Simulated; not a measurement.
# Bi on the Mg site in MgF₂: how the atoms around it move

Bi on the Mg site in MgF₂, a crystal with space group P4₂/mnm: charge state +1, in a supercell of 72 atoms. The atoms were relaxed with PBEsol.

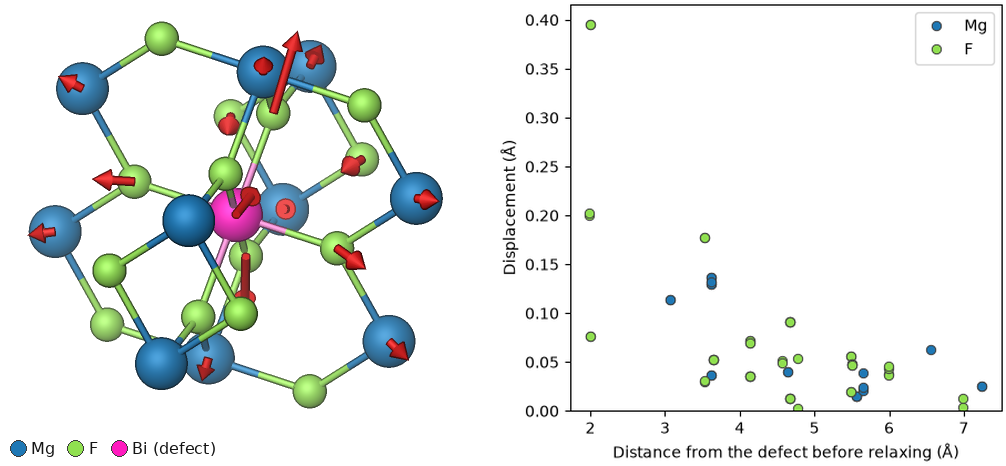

Left: the surroundings of the defect before relaxing, with arrows 4 times as long as the displacements. Right: how far each other atom moves.

The nearest neighbours of the Bi atom are six F. Their distance from it grows from 2.00 to 2.23 Å on average. Bi itself leaves the site's centre by 0.28 Å. The largest displacement of another atom is 0.40 Å; beyond 4.6 Å, half the shortest distance between a defect and its periodic image, no atom moves by more than 0.10 Å.

Measured cost: 43 s on 4 threads of Intel Xeon Platinum 8375C at 2.90GHz (Ice Lake), shared host (relaxation of atoms, PBEsol, Mg23BiF48, 72 atoms, charge +1, k-mesh 1×1×1, cutoff 420 eV).
